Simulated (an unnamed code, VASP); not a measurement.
## BaTiO3: VASP beside the unnamed code

One calculation is typed for both programs; each brings its own data sets and cutoff. How far apart do they land?

Method: plane waves, with VASP 6.6.1 beside it; relaxation of cell and atoms at PBEsol, DFT+U and relaxation of cell and atoms at PBEsol with D3(BJ), DFT+U, in the unnamed code.

### Step 1. Set-up

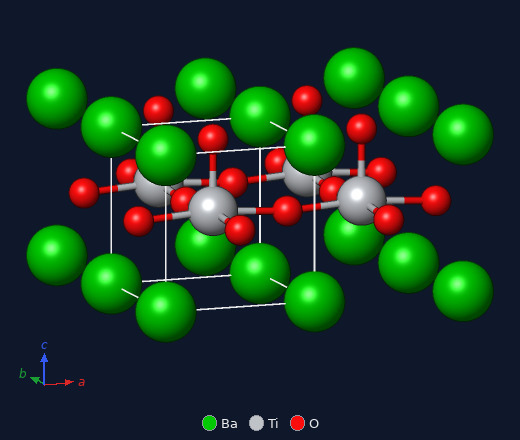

The cell as given, slightly off an axis (barium green, titanium light grey, oxygen red). 2×2×1 cells are drawn. Some periodic images of atoms are drawn too.

### Step 2. The unnamed code: relaxation of cell and atoms, PBEsol, DFT+U

The unnamed code runs on its default PAW (the set named soft_2) files.

The relaxed volume is the usual yardstick between codes: its relative difference is about their pressure difference at one cell divided by the bulk modulus.

Contents of input.yaml:

```yaml
crystal:
  lattice:
    - [3.99048, 0.0, 0.0]
    - [0.0, 3.99048, 0.0]
    - [0.0, 0.0, 4.02303]
  atoms:
    - { symbol: Ba, position: [0.0, 0.0, 0.0] }
    - { symbol: Ti, position: [0.5, 0.5, 0.522], spin: 1.0 }
    - { symbol: O, position: [0.0, 0.5, 0.488] }
    - { symbol: O, position: [0.5, 0.0, 0.488] }
    - { symbol: O, position: [0.5, 0.5, 0.979] }
hamiltonian:
  xc: pbesol
  pseudopotentials: { kind: paw }
  hubbard: { sites: [{ species: Ti, l: d, u_eff: 4.0 }] }
magnetization:
  spin_polarized: true
kpoints:
  mp_grid: { grid: [6, 6, 6] }
scf:
  occupations: { method: gaussian, width: 0.03 }
relax:
  f_tol: 0.01
  max_steps: 60
  cell: { stress_tol: 0.05 }
output:
  forces: true
  stress: true
```

Command:

```bash
$ dft run input.yaml --threads 4 --pin off --max-ram 9216MiB --backend cpu --events-out ev --progress --plain --runs-dir out
```

Numbers of over 12 decimals in the logs are rounded to 6 here.

What it wrote:

```text
Ba: projections on atomic orbitals take those of the free atom [Kr 4d10] 5s2 5p6 6s2, of charge +0.00 (hamiltonian.pseudopotentials.projection_atoms); the dataset's partial waves leave at most 9.7e-6 of an orbital's norm unspanned inside its sphere
Ti: projections on atomic orbitals take those of the free atom [Ne] 3s2 3p6 3d2 4s2, of charge +0.00 (hamiltonian.pseudopotentials.projection_atoms); the dataset's partial waves leave at most 4.1e-7 of an orbital's norm unspanned inside its sphere
O: projections on atomic orbitals take those of the free atom [He] 2s2 2p4, of charge +0.00 (hamiltonian.pseudopotentials.projection_atoms); the dataset's partial waves leave at most 1.9e-8 of an orbital's norm unspanned inside its sphere
Engine: dft, aarch64-unknown-linux-gnu
Pseudopotentials: kind: paw
Pseudopotential: Ba, paw, valence charge 10, recommended cutoff 420 eV (normal), Ba.paw
Pseudopotential: Ti, paw, valence charge 12, recommended cutoff 420 eV (normal), Ti.paw
Pseudopotential: O, paw, valence charge 6, recommended cutoff 420 eV (normal), O.paw
Functional definition: PBEsol
  exchange = pbesol_x
  correlation = pbesol_c
Crystal: 5 atoms, lattice volume = 64.062 Å³
Basis set: ecut = 420 eV, 1245 PW (Γ), exchange–correlation on 54×54×54 points (8 copies of the dense FFT grid, shifted against one another)
Bands: 26, of which v1, the nominal top of the filled ones, is band 20 counted from 1 (19 counted from 0)
Symmetry: 8 space group operations
Space group: P4mm (ITA 99), of the structure as read, at distance tolerance 4.0e-5 Å
Magnetic group: BNS 99.163 (UNI 823), of the structure as read, at distance tolerance 4.0e-5 Å
k-points: 40 of 216 (time reversal used)
Non-local potential: Ba, projectors of the file, l = 0: 3, l = 1: 2, l = 2: 2, l = 3: 2
Non-local potential: Ti, projectors of the file, l = 0: 3, l = 1: 2, l = 2: 3, l = 3: 1
Non-local potential: O, projectors of the file, l = 0: 2, l = 1: 2, l = 2: 1
PAW form: soft (Blöchl's): semilocal exchange-correlation on the pseudo side does not see the compensation charge
PAW frozen core: Ba, regenerated for the run's functional, and the local potential with it (the file was generated under x = pbe(κ = 0.804, μ = 0.219515), c = pbe(β = 0.066725))
PAW frozen core: Ti, regenerated for the run's functional, and the local potential with it (the file was generated under x = pbe(κ = 0.804, μ = 0.219515), c = pbe(β = 0.066725))
PAW frozen core: O, regenerated for the run's functional, and the local potential with it (the file was generated under x = pbe(κ = 0.804, μ = 0.219515), c = pbe(β = 0.066725))
PAW one-centre angular grid: Ba, 194 points (default); XC on 64 Gauss nodes
PAW one-centre angular grid: Ti, 590 points (default); XC on 64 Gauss nodes
PAW one-centre angular grid: O, 110 points (default); XC on 64 Gauss nodes
Initial density: superposition of atomic densities (chi_scale 0.1, normalization cell, long waves kept (reshape's long-wave potential 0.00 eV rms))
Starting moments: Σ|m| = 1 μB on 1 of 5 sites
Initial wavefunctions: pseudopotential atomic-orbital guess
Functional: x = pbesol(κ = 0.804, μ = 0.123457), c = pbesol(β = 0.046)
SCF iter   1: F=—  HF=-10024.452542 eV  |F-HF|=—  |Δ(HF+E_count)|=         —  Δρ=4.96e-2 (↑4.96e-2 ↓2.31e-2)  dr2=3.12e0  dr2_m=3.38e-1  M=0.000 μB ∫|m|=0.383 μB  β_m=0.30  ethr=3.10e-3  ⟨swp⟩=8.1  Hψ=11517  notcnv=0
preconditioner: auto → Resta (q_TF=auto, 2.522 Å⁻¹)  ε∞=5.2  [insulator: Δε(μ)=2.549 eV  Ē_g=12.389 eV  σ=0.030 eV  W_gap=1.00  n_scr=18 (ndim 8)  ℏωp=25.4 eV  f_vac=0.000  D(μ)=0.00/eV (n_scr^D=0)  ε∞_Penn≈5.2]
spin=Collinear: Resta preconditioning applied to the charge; magnetization (m = ρ↑ − ρ↓) channel mixes plain (no charge-response kernel on spin).
SCF iter   2: F=—  HF=-10024.083227 eV  |F-HF|=—  |Δ(HF+E_count)|=   3.69e-1  Δρ=3.22e-2 (↑3.22e-2 ↓1.81e-2)  dr2=1.30e0  dr2_m=1.68e-1  M=0.000 μB ∫|m|=0.359 μB  β_m=0.30  ethr=3.10e-3  ⟨swp⟩=2.7  Hψ=3266  notcnv=0  defer=145
SCF iter   3: F=—  HF=-10023.874631 eV  |F-HF|=—  |Δ(HF+E_count)|=   2.09e-1  Δρ=1.72e-2 (↑1.07e-2 ↓1.72e-2)  dr2=1.60e-1  dr2_m=7.58e-2  M=0.000 μB ∫|m|=0.369 μB  β_m=0.30  ethr=3.10e-3  ⟨swp⟩=3.7  Hψ=4705  notcnv=0  defer=150
SCF iter   4: F=—  HF=-10023.924584 eV  |F-HF|=—  |Δ(HF+E_count)|=   5.00e-2  Δρ=1.57e-2 (↑1.57e-2 ↓7.94e-3)  dr2=1.98e-1  dr2_m=5.30e-2  M=0.000 μB ∫|m|=0.270 μB  β_m=0.30  ethr=3.99e-4  ⟨swp⟩=3.2  Hψ=4606  notcnv=0  defer=151
SCF iter   5: F=—  HF=-10023.915707 eV  |F-HF|=—  |Δ(HF+E_count)|=   8.88e-3  Δρ=9.38e-3 (↑5.17e-3 ↓9.38e-3)  dr2=2.14e-2  dr2_m=2.73e-2  M=0.000 μB ∫|m|=0.250 μB  β_m=0.30  ethr=3.99e-4  ⟨swp⟩=3.2  Hψ=4203  notcnv=0  defer=149
SCF iter   6: F=—  HF=-10023.929426 eV  |F-HF|=—  |Δ(HF+E_count)|=   1.37e-2  Δρ=5.95e-3 (↑5.95e-3 ↓5.22e-3)  dr2=9.49e-4  dr2_m=1.79e-2  M=0.000 μB ∫|m|=0.205 μB  β_m=0.30  ethr=5.36e-5  ⟨swp⟩=2.9  Hψ=4196  notcnv=0  defer=149
SCF iter   7: F=—  HF=-10023.939494 eV  |F-HF|=—  |Δ(HF+E_count)|=   1.01e-2  Δρ=5.03e-3 (↑3.76e-3 ↓5.03e-3)  dr2=1.75e-3  dr2_m=1.12e-2  M=0.000 μB ∫|m|=0.174 μB  β_m=0.30  ethr=2.37e-6  ⟨swp⟩=2.7  Hψ=4037  notcnv=0  defer=149
Mixer restart at iter 7: flushing history
[...]
SCF iter   4: F=—  HF=-10023.944519 eV  |F-HF|=—  |Δ(HF+E_count)|=   6.12e-2  Δρ=1.87e-2 (↑1.87e-2 ↓9.49e-3)  dr2=2.35e-1  dr2_m=8.25e-2  M=0.000 μB ∫|m|=0.253 μB  β_m=0.30  ethr=4.12e-4  ⟨swp⟩=3.1  Hψ=4675  notcnv=0  defer=150
SCF iter   5: F=—  HF=-10023.931018 eV  |F-HF|=—  |Δ(HF+E_count)|=   1.35e-2  Δρ=1.14e-2 (↑6.29e-3 ↓1.14e-2)  dr2=2.47e-2  dr2_m=4.19e-2  M=0.000 μB ∫|m|=0.239 μB  β_m=0.30  ethr=4.12e-4  ⟨swp⟩=3.1  Hψ=4278  notcnv=0  defer=146
SCF iter   6: F=—  HF=-10023.945270 eV  |F-HF|=—  |Δ(HF+E_count)|=   1.43e-2  Δρ=7.33e-3 (↑7.33e-3 ↓6.26e-3)  dr2=1.09e-3  dr2_m=2.64e-2  M=0.000 μB ∫|m|=0.194 μB  β_m=0.30  ethr=6.17e-5  ⟨swp⟩=3.0  Hψ=4265  notcnv=0  defer=146
SCF iter   7: F=—  HF=-10023.955649 eV  |F-HF|=—  |Δ(HF+E_count)|=   1.04e-2  Δρ=5.89e-3 (↑4.63e-3 ↓5.89e-3)  dr2=1.97e-3  dr2_m=1.58e-2  M=0.000 μB ∫|m|=0.165 μB  β_m=0.30  ethr=2.73e-6  ⟨swp⟩=2.7  Hψ=4070  notcnv=0  defer=146
Mixer restart at iter 7: flushing history
spin-set hold released at iteration 7 (site moments contracting): the magnetisation degrees of freedom join the quasi-Newton model from the next iteration; the mixer history was flushed
SCF iter   8: F=—  HF=-10023.961765 eV  |F-HF|=—  |Δ(HF+E_count)|=   6.12e-3  Δρ=4.38e-3 (↑3.98e-3 ↓4.38e-3)  dr2=3.36e-4  dr2_m=1.01e-2  M=0.000 μB ∫|m|=0.138 μB  β_m=0.65  ethr=2.73e-6  ⟨swp⟩=2.0  Hψ=3293  notcnv=0  defer=146
SCF iter   9: F=—  HF=-10023.972886 eV  |F-HF|=—  |Δ(HF+E_count)|=   1.11e-2  Δρ=2.29e-3 (↑3.16e-4 ↓2.29e-3)  dr2=3.82e-3  dr2_m=6.22e-4  M=0.000 μB ∫|m|=0.044 μB  β_m=0.58  ethr=8.39e-7  ⟨swp⟩=2.6  Hψ=4005  notcnv=0  defer=146
SCF iter  10: F=—  HF=-10023.972639 eV  |F-HF|=—  |Δ(HF+E_count)|=   2.47e-4  Δρ=7.84e-4 (↑7.84e-4 ↓5.14e-4)  dr2=8.58e-5  dr2_m=2.36e-4  M=0.000 μB ∫|m|=0.022 μB  β_m=0.79  ethr=8.39e-7  ⟨swp⟩=2.3  Hψ=4103  notcnv=0  defer=146
SCF iter  11: F=—  HF=-10023.972819 eV  |F-HF|=—  |Δ(HF+E_count)|=   1.81e-4  Δρ=1.49e-4 (↑1.29e-4 ↓1.49e-4)  dr2=1.74e-6  dr2_m=1.07e-5  M=0.000 μB ∫|m|=0.005 μB  β_m=0.90  ethr=2.14e-7  ⟨swp⟩=2.1  Hψ=3458  notcnv=0  defer=146
SCF iter  12: F=—  HF=-10023.972829 eV  |F-HF|=—  |Δ(HF+E_count)|=   9.35e-6  Δρ=2.45e-5 (↑2.45e-5 ↓2.05e-5)  dr2=8.07e-7  dr2_m=8.51e-8  M=0.000 μB ∫|m|=0.000 μB  β_m=0.81  ethr=4.35e-9  ⟨swp⟩=2.9  Hψ=3966  notcnv=0  defer=146
SCF iter  13: F=—  HF=-10023.972829 eV  |F-HF|=—  |Δ(HF+E_count)|=   1.26e-7  Δρ=9.39e-6 (↑6.89e-6 ↓9.39e-6)  dr2=1.24e-7  dr2_m=1.02e-8  M=0.000 μB ∫|m|=0.000 μB  β_m=0.88  ethr=2.02e-9  ⟨swp⟩=2.0  Hψ=3498  notcnv=0  defer=146
iter 14 did not close the SCF: its close was put off for a magnetic moment that had not settled (scf_convergence_deferred on its scf_iter line)
SCF iter  14: F=-10023.972828 eV  HF=-10023.972829 eV  |F-HF|=5.05e-8  |Δ(HF+E_count)|=   8.72e-9  Δρ=5.42e-6 (↑5.26e-6 ↓5.42e-6)  dr2=5.70e-8  dr2_m=7.83e-10  M=0.000 μB ∫|m|=0.000 μB  β_m=0.72  ethr=2.50e-10  ⟨swp⟩=2.9  Hψ=4792  notcnv=0
iter 15 did not close the SCF: its close was put off for a magnetic moment that had not settled (scf_convergence_deferred on its scf_iter line)
SCF iter  15: F=-10023.972828 eV  HF=-10023.972828 eV  |F-HF|=1.47e-10  |Δ(HF+E_count)|=   1.11e-8  Δρ=5.33e-7 (↑5.30e-7 ↓5.33e-7)  dr2=2.31e-10  dr2_m=8.67e-11  M=0.000 μB ∫|m|=0.000 μB  β_m=0.86  ethr=1.42e-10  ⟨swp⟩=1.1  Hψ=5403  notcnv=0
SCF iter  16: F=-10023.972828 eV  HF=-10023.972828 eV  |F-HF|=3.64e-11  |Δ(HF+E_count)|=  2.73e-10  Δρ=1.74e-7 (↑1.74e-7 ↓1.50e-7)  dr2=5.47e-11  dr2_m=2.80e-12  M=0.000 μB ∫|m|=0.000 μB  ethr=1.00e-12  ⟨swp⟩=1.7  Hψ=5782  notcnv=0
SCF 1 converged in 16 iterations: F = -10023.972828 eV  dr2 = 5.47e-11
SCF converged after 4 iterations
Magnetization: 0.0000 μB (20.0000 up, 20.0000 down)
Absolute magnetization: 0.0000 μB (∫|ρ↑−ρ↓|, with the PAW one-centre terms)
Spin contamination: 0.0000 ħ² per cell (⟨S²⟩ above its minimum at these occupations)
Per-site moments (μB) at R_I (Å): [(1.132636428072748e-8, 1.154046), (2.6830190917468697e-7, 0.795729), (-1.6718732021308765e-7, 0.820750), (-1.6718732036393472e-7, 0.820750), (-2.0693390750825352e-7, 0.795729)]
Free energy (F): -10023.972828 eV
Harris-Foulkes:  -10023.972828 eV  (|F-HF|=1.09e-11)
Internal energy: -10023.972828 eV  (E = F + TS)
E sigma→0 (E₀):  -10023.972828 eV
Fermi energy:    11.699336 eV
--- Per-component energies (eV) ---
  E_band       = -137.362768
  E_kinetic    = 968.361393
  E_local      = -2067.027228  (includes V_loc(G=0)·N_el)
  E_nonlocal   = 205.479849
  E_hartree    = 802.828713
  E_xc         = -486.824477
  E_vxc        = -543.848564  (∫ρ·V_xc dr)
  E_hubbard    = 3.381313  (on-site DFT+U / exact-exchange correction)
  E_vhub       = 2.344985  (the Hubbard potential's part of the band-sum identity)
  E_paw        = -6616.038429  (= ΣΔE_a)
  E_vpaw       = -308.338054  (= ΣTr[D̂ρ^β])
  E_aug_tail   = 0.007511  (compensation charges beyond the density's cutoff)
  E_ewald      = -2834.538153
  E_core_change = 0.396681  (= ΣΔE_core)
  E_smearing   = -0.000000  (= −TS)
  E_closure    = 0.000000  (closes the sum)
  Σ components = -10023.972828   (vs F -10023.972828, Δ=0.00e0)
--- Forces (eV/Å), atoms counted from 1 ---
  atom   1  Ba     0.00000000     0.00000000     0.00021336
  atom   2  Ti     0.00000000     0.00000000    -0.00021486
  atom   3  O      0.00000000     0.00000000    -0.00003709
  atom   4  O     -0.00000000    -0.00000000    -0.00003709
  atom   5  O      0.00000000     0.00000000     0.00007785
  max |Σ_I F_I| component: 2.16e-6 eV/Å
--- Stress (GPa, compression-positive) ---
       -0.008064       0.000000      -0.000000
        0.000000      -0.008064      -0.000000
       -0.000000      -0.000000      -0.011795
  P = ⅓ Tr σ = -0.0093 GPa (-0.093 kbar)
--- Relaxed structure (8 steps of the walk, 7 accepted, 2 SCFs on fresh bases) ---
  F+E_penalty+E_count = -10023.97282850 eV   max|allowed force component| = 2.153e-4 eV/Å   (the final SCF, on the basis selected at the relaxed cell)
  cell:  # Å, volume = 63.1415 Å³
    - [3.978062, 0, -7.40132761469534e-18]
    - [0, 3.978062, 0]
    - [-7.461699603493263e-18, 0, 3.989990]
  atoms:
    - { symbol: Ba, position: [-1.8272169988762635e-19, 0, -0.000932854] }
    - { symbol: Ti, position: [0.5, 0.5, 0.505071] }
    - { symbol: O, position: [8.149484725707077e-19, 0.5, 0.492161] }
    - { symbol: O, position: [0.5, 0, 0.492161] }
    - { symbol: O, position: [0.5, 0.5, 0.988541] }
```

The job ended after 92 s (4 threads of Arm Neoverse N1, shared host; peak memory 0.54 GiB).

(Continued in part 2 of 3.)

[Lines on the potential files, build, host, timing and source positions are cut from VASP's logs without a mark.]

[Logs are printed without paths, hosts, clocks, repeated set-up lines and the standing remarks that a program may print on its own settings, such as how far it seeks lower states.]

[Hosts, paths, dates, database ids (printed as entryN), source tags and the programs' standing remarks are cut or masked in the printed files.]
